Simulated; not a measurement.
# Na_Zn (−1) in a 72-atom cell of ZnO (P6_3mc), part 2 of 2

How does the lattice of ZnO (P6_3mc) respond to Na_Zn at charge −1, and which states lie at the filling edge? The model is a cell of 72 host atoms with 1 Zn taken out and 1 Na put in.

Plane-wave PAW DFT, r2SCAN; relaxation and single points of a defect supercell at fixed charge in a uniform background.

So far: Starting point; Relaxation, r2SCAN.

### 2. Relaxation, r2SCAN (continued)

Level of this step: plane-wave PAW DFT, r2SCAN; relaxation of all atoms of a defect supercell at fixed charge in a uniform background; PAW set soft_1.

The steps of the relaxation:

```csv
step,energy less that of the first step (eV),largest force component (eV/Å)
1,0.0000,3.0157
2,-1.2845,1.7116
3,-2.1525,0.1341
4,-2.1611,0.0245
5,-2.1594,0.0248
6,-2.1619,0.0057
```

Relaxation step 5 was tried and not accepted.

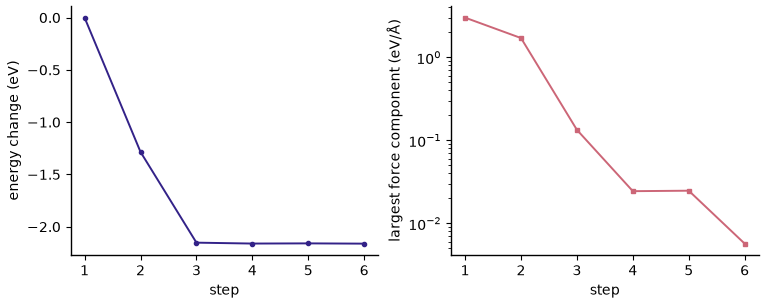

Energy and largest force along the relaxation.

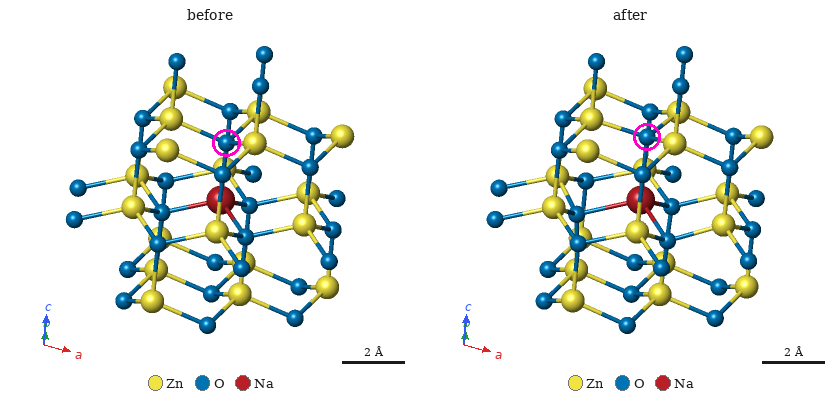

Before and after: the atoms that start within 5 Å of the centre. O40, which moves most, is ringed if it is among them.

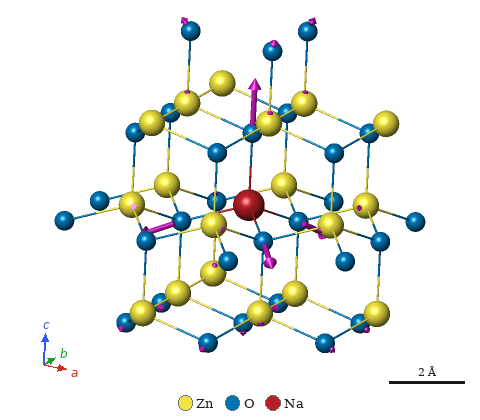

Displacements in the relaxation from the typed sites near the centre, exaggerated, the mean shift taken out; the longest in the cell stands for 0.22 Å.

The atoms that moved most (Å, from the sites as typed, ahead of the random displacement, the mean shift of all atoms taken out):

| atom | dx | dy | dz | length |
| --- | --- | --- | --- | --- |
| O40 | 0.002 | -0.001 | 0.221 | 0.221 |
| O43 | -0.003 | 0.175 | -0.076 | 0.190 |
| O11 | -0.151 | -0.084 | -0.075 | 0.188 |
| O35 | 0.146 | -0.084 | -0.075 | 0.184 |
| O15 | -0.023 | -0.009 | 0.031 | 0.040 |
| O47 | -0.003 | 0.024 | 0.031 | 0.040 |
| O39 | 0.017 | -0.010 | 0.031 | 0.037 |
| Zn34 | -0.003 | 0.002 | -0.034 | 0.034 |

The largest force component ends at 0.0057 eV/Å, within the tolerance of 0.02 eV/Å. The energy fell by 2.16 eV, counted from the randomly displaced start.

Neighbours of Na38 at the end:

```
atom  distance (Å)
 O35         2.159
 O43         2.162
 O11         2.162
 O40         2.189
Zn45         3.209
Zn13         3.211
Zn37         3.213
Zn41         3.223
 Zn9         3.224
Zn62         3.228
Zn70         3.228
Zn30         3.229
Zn46         3.231
 Zn6         3.231
Zn14         3.231
Zn33         3.232
```

### 3. Levels and charges at this geometry

The relaxed structure is kept and the sampling changed to a 2×2×2 shifted mesh. This run also reports how far each state near the gap is spread.

The sampling is now a 2×2×2 shifted mesh.

The input, qm1.point/input.yaml:

```yaml
crystal:
  checkpoint: "../qm1.relax.run"
  host: checkpoint
total_charge: -1
basis:
  ecutwfc: 500
  xc_grid: 2
hamiltonian:
  xc: r2scan
  pseudopotentials: { kind: paw, paw: { folder: soft_1 } }
kpoints:
  mp_grid: { grid: [2, 2, 2], shift: [0.5, 0.5, 0.5] }
scf:
  occupations: { method: fermi_dirac, width: 0.01 }
  max_iter: 100
output:
  forces: true
  eigenvalues: true
  charged_corrections:
    epsilon: [5.3, 5.3, 5.34]
    static_epsilon: [10.07, 10.07, 10.93]
    defect_position: [0.444444, 0.555556, 0.500209]
  eigenstates: { localisation: true }
  populations: true
  band_densities: [{ bands: [v1, v1] }, { bands: [c1, c1] }]
  write_density: true
  write_potential: true
  volumetric_format: npy
checkpoint:
  read: "../qm1.relax.run"
  write: "../qm1.point.run"
  compress: false
  write_wavefunctions: false
  write_every: 100000
```

Launch:

```console
dft run input.yaml --threads 8 --pin off --max-ram 15073MiB --backend cpu --events-out ev --progress --plain --runs-dir out
```

Numbers of over 12 decimals in the logs are rounded to 6 here.

What it wrote:

```text
[...]
crystal.checkpoint: the structure is that of <dir>, a `relax` run, at its step 6: its result, under r2scan at a charge of -1 e; 72 atoms read, 0 with a starting moment; crystal.structure_sha256 for this input is
[...]
Crystal: 72 atoms, lattice volume = 850.248 Å³
Basis set: ecut = 500 eV, 21561 PW (Γ), exchange–correlation on 144×144×160 points (8 copies of the dense FFT grid, shifted against one another)
Bands: 395, of which v1, the nominal top of the filled ones, is band 323 counted from 1 (322 counted from 0)
Symmetry: 1 space group operations
[...]
k-points: 4 of 8 (time reversal used)
[...]
Stability of the state it starts from, as read at its close in the unpolarized treatment: not read negative (Ritz values of 1 − χ₀K, real part plus size of imaginary part, from 0.95 to 1.1, by its mixing steps under no symmetry)
[...]
SCF iter   7: F=-138372.020468 eV  HF=-138372.020468 eV  |F-HF|=6.47e-8  |Δ(HF+E_count)|=   1.16e-9  Δρ=3.64e-6  dr2=8.95e-8  dr2_τ=7.36e-9  ethr=1.55e-11  ⟨swp⟩=6.0  Hψ=10168  notcnv=0
SCF 1 converged in 7 iterations: F = -138372.020468 eV  dr2 = 8.95e-8
[...]
SCF converged after 7 iterations
Free energy (F): -138372.020468 eV
[...]
Internal energy: -138372.020468 eV  (E = F + TS)
E sigma→0 (E₀):  -138372.020468 eV
Fermi energy:    7.860035 eV
[...]
--- Forces (eV/Å), atoms counted from 1 ---
  atom   1  Zn    -0.01155755     0.00543196     0.00370729
  atom   2  Zn     0.00860129    -0.01026839     0.00801547
  [... 6 atoms left out ...]
  atom   9  Zn    -0.01035850     0.00455591     0.00039154
  [... 1 atom left out ...]
  atom  11  O      0.00487935    -0.00583164     0.00121932
  [... 21 atoms left out ...]
  atom  33  Zn    -0.01151178     0.00618632     0.00622228
  [... 1 atom left out ...]
  atom  35  O      0.01145557    -0.00518375    -0.00669016
  [... 1 atom left out ...]
  atom  37  Zn    -0.00668039     0.00490887     0.01197745
  atom  38  Na    -0.01041216     0.00224306    -0.01064695
  [... 1 atom left out ...]
  atom  40  O     -0.00090571    -0.00300584     0.01672847
  atom  41  Zn    -0.00982615     0.00789086     0.00026493
  [... 1 atom left out ...]
  atom  43  O      0.00617034    -0.00323436     0.00293520
  [... 1 atom left out ...]
  atom  45  Zn    -0.00612421     0.00634770     0.00786027
  [... 27 atoms left out ...]
  max |Σ_I F_I| component: 7.57e-3 eV/Å
[...]
F Makov-Payne    = n/a  (the rows are of the electrons' constant alone; dft place-levels tells what screens the charge)
[...]
--- Band table (eV) ---
[...]
[... further k-points left out ...]
--- Löwdin populations: 72 sites ---
  site symbol       q [e]
     0     Zn     10.5216
     1     Zn     10.5198
  [... 6 atoms left out ...]
     8     Zn     10.5182
  [... 1 atom left out ...]
    10      O      7.3254
  [... 21 atoms left out ...]
    32     Zn     10.5182
  [... 1 atom left out ...]
    34      O      7.3254
  [... 1 atom left out ...]
    36     Zn     10.5174
    37     Na      8.3125
  [... 1 atom left out ...]
    39      O      7.3235
    40     Zn     10.5182
  [... 1 atom left out ...]
    42      O      7.3255
  [... 1 atom left out ...]
    44     Zn     10.5173
  [... 27 atoms left out ...]
  spilling = 0.009192 (of n_electrons = 646.000000)
--- Band densities, each state counted as filled ---
  window                                       electrons  max residual (eV)  cut levels
  bands: [v1, v1]                               2.000000             1.8e-9           0
  bands: [c1, c1]                               2.000000             2.9e-5           0
```

Elapsed: 2.1 min, on 8 threads of Arm Neoverse V1, shared host; peak memory 7.6 GiB; 16 min of CPU time.

Under r2SCAN at a 2×2×2 shifted mesh the largest force component on this structure is 0.02 eV/Å.

States next to the filling edge at the first k-point, on the run's own zero (eigenstates.tsv). The participation number counts the atoms that a state is spread over, of 72; bands count from 0.

```csv
spin,band,energy (eV),occupation,participation,largest share on,share
both,317,6.413,2.00,48.7,O40,0.06
both,318,6.438,2.00,48.1,O43,0.07
both,319,6.457,2.00,38.2,O11,0.10
both,320,6.549,2.00,35.9,O11,0.08
both,321,6.605,2.00,47.9,O43,0.05
both,322,6.722,2.00,24.7,O35,0.12
both,323,9.493,0.00,70.2,O71,0.02
both,324,10.330,0.00,59.0,O31,0.02
both,325,10.425,0.00,59.0,Zn34,0.03
both,326,10.664,0.00,68.4,O20,0.02
both,327,11.257,0.00,56.8,O32,0.03
```

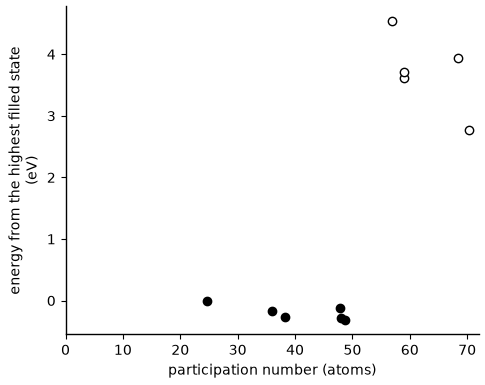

States next to the filling edge at the first k-point: energy against spread. Filled marks are occupied, open marks empty.

Under r2SCAN at the first k-point of a 2×2×2 shifted mesh, the highest filled state is spread over 25 of 72 atoms, and the lowest empty one, 2.77 eV above it, is spread over 70 of 72 atoms.

Löwdin populations of the atoms near the centre, and their excess over far atoms of the same element, which can also hold differences between inequivalent host sites (the log counts sites from 0):

```
atom  distance from the centre (Å)  electrons  excess
Na38                          0.02      8.312       -
 O35                          2.15      7.325   0.003
 O43                          2.16      7.326   0.003
 O11                          2.16      7.325   0.003
 O40                          2.20      7.323   0.001
Zn41                          3.21     10.518  -0.002
 Zn9                          3.21     10.518  -0.002
Zn33                          3.22     10.518  -0.003
```

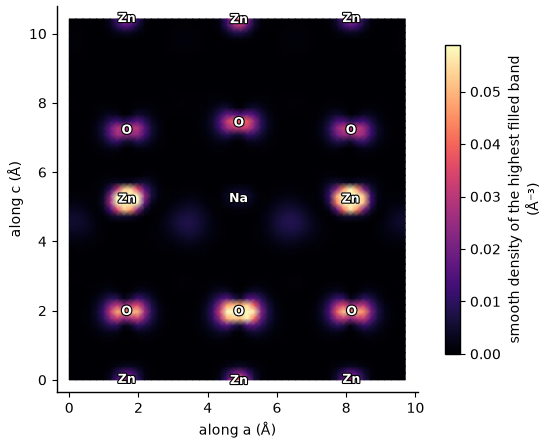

Smooth density of the highest filled band in the ac plane at fractional y = 0.556, through the centre, with atoms of Zn and O and Na within 0.45 Å of it.

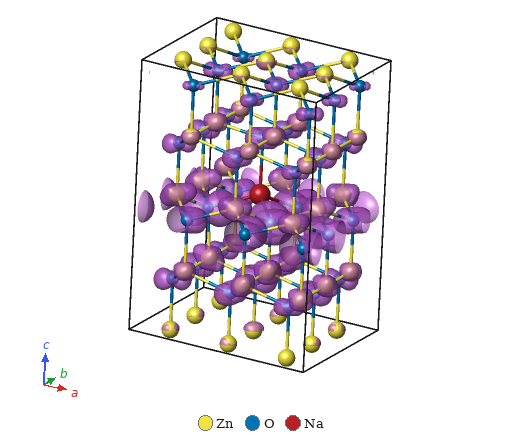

Surface of smooth density of the highest filled band = 0.0093 Å⁻³, which holds about 70 % of the integral of its size.

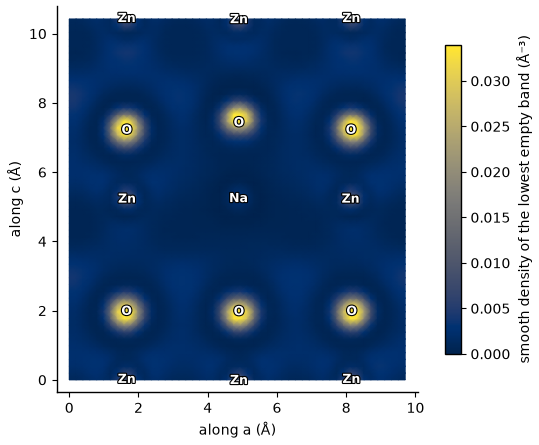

Smooth density of the lowest empty band in the ac plane at fractional y = 0.556, through the centre, with atoms of Zn and O and Na within 0.45 Å of it.

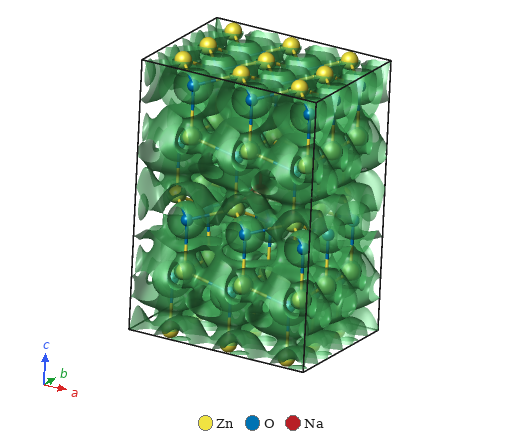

Surface of smooth density of the lowest empty band = 0.002 Å⁻³, which holds about 70 % of the integral of its size.

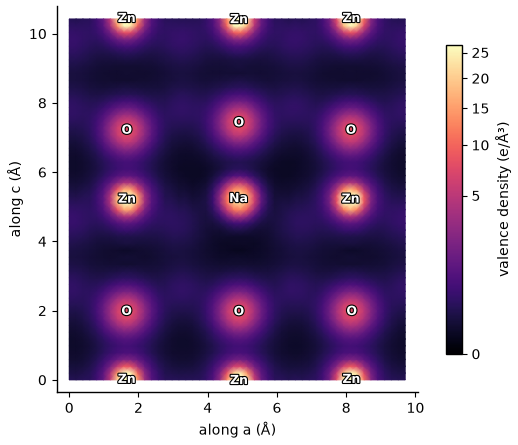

Valence density in the ac plane at fractional y = 0.556, through the centre, with atoms of Zn and O and Na within 0.45 Å of it. It is the smooth field of the valence electrons, not physical close to the nuclei. The colour scale is stretched toward low values.

From the caveats of place-levels on the r2SCAN run of this state at a 2×2×2 shifted mesh, each cut to its opening words:

- charge −1: it parts from the run at its places by a charge that spreads by about 3 Å along one vector (1.5 Å or more is wide), by its potential at epsilon [5.3, 5.3, [...]

### 4. Outcome

| Quantity | Value |
| --- | --- |
| charge | −1 |
| total moment | none, the run has no spin polarisation |
| energy gained in the first finished relaxation of this state as set up | 2.16 eV, from the randomly displaced start |
| largest displacement from the ideal sites | 0.22 Å |
| neighbours of Na38 | O 2.16, O 2.16, O 2.16, O 2.19, Zn 3.21, Zn 3.21, Zn 3.21, Zn 3.22, Zn 3.22, Zn 3.23, Zn 3.23, Zn 3.23, Zn 3.23, Zn 3.23 Å |
| move of Na38 off its site | 0.01 Å |
| highest filled state at the first k-point | spread over 25 of 72 atoms |
| lowest empty state at the first k-point | 2.77 eV above it, spread over 70 of 72 atoms |

At charge −1 the cell relaxes by 2.16 eV from its start (a figure that depends in part on that start) in its first finished relaxation; after the last one (r2SCAN) atoms stand up to 0.22 Å from the ideal sites; at the first k-point the highest filled state is spread over 25 of 72 atoms and the lowest empty one lies 2.77 eV above it. place-levels (r2SCAN) holds charge −1 at 0 μB, and puts (0/−1) at 0.11 eV above the valence top, with a gap of 1.23 eV. The energy fell by 2.162 eV from the randomly displaced start; against the sites as typed, O40 ends farthest off, by 0.22 Å, once the mean shift is taken out. Against a neutral run at the same places, place-levels reads the difference in charge as wide (3.00 Å where it is widest against the cell, wide from 1.46 Å); the carrier so read can be that of either run. Keep in mind: r2SCAN makes the gap too small and tends to spread out bound carriers.

[Logs are printed without paths, hosts, clocks, repeated set-up lines and the standing remarks that a program may print on its own settings, such as how far it seeks lower states.]

[Hosts, paths, dates, database ids (printed as entryN), source tags and the programs' standing remarks are cut or masked in the printed files.]

[A defect's name tells the site on which it was built; relaxed atoms can leave that site.]

[For some hosts the program warned that the k-mesh of the response run may be too coarse for force constants and the static dielectric constant; such warnings are not shown here.]
